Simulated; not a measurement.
# V₄GaS₈: crystal structure

V₄GaS₈, cubic, space group F4̄3m (No. 216), with a = 9.730 Å. This is the relaxed structure, by PBE.

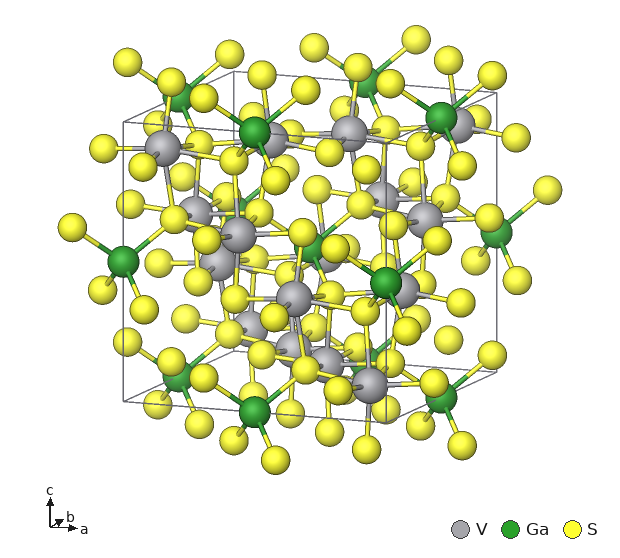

Thin lines mark the conventional cell. Atoms beyond the cell are drawn where they complete the neighbours of those inside.

## Read from the plot

1. How many S atoms surround each V, and how far away?
2. By how many S atoms is Ga surrounded, and in which shape?

## Answers

1. Six S, three at 2.30 Å and three at 2.54 Å.
2. Four S, at the corners of a regular tetrahedron, 2.30 Å away.

The run (cell relaxation, PBE, spin-polarised, V4GaS8, 13 atoms, k-mesh 6×6×6, cutoff 420 eV) took 2.6 min on 8 threads of Arm Neoverse V2, shared host.
